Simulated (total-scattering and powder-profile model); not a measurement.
# Preferred orientation in the powder pattern of Al₂NiO₄

Al₂NiO₄ in the orthorhombic space group Imma, a = 5.614 Å, b = 5.728 Å and c = 8.048 Å (computed by DFT). The lines were simulated for X-rays of 0.4959 Å, once for crystallites that point in all directions alike and once for a sample with a preferred orientation. Lines that stand closer than their width are drawn as one, and each pattern is scaled to its own strongest.

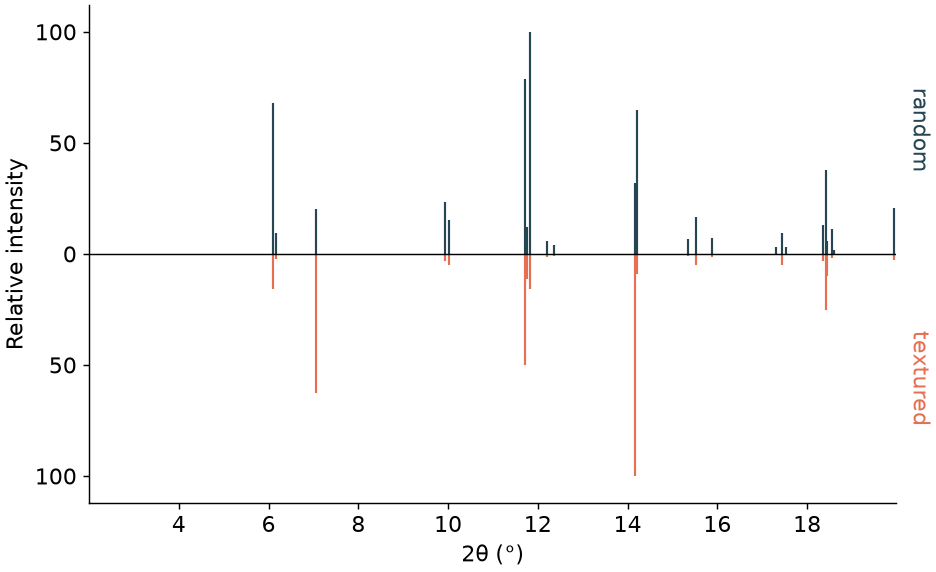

The clearest sign is the peak at 11.8°, (211): 100 % of the strongest in the random powder, 16 % in the textured one. The texture follows the March–Dollase function with parameter 0.5, under 1: crystallites lie mostly with (001) planes parallel to the sample's surface, as plates do, and reflections of planes near to them gain. All lines stay in place. Only the intensities mislead, for instance when they are used to find atomic positions or phase fractions. Whether Al₂NiO₄ takes this structure at room conditions isn't tested here.
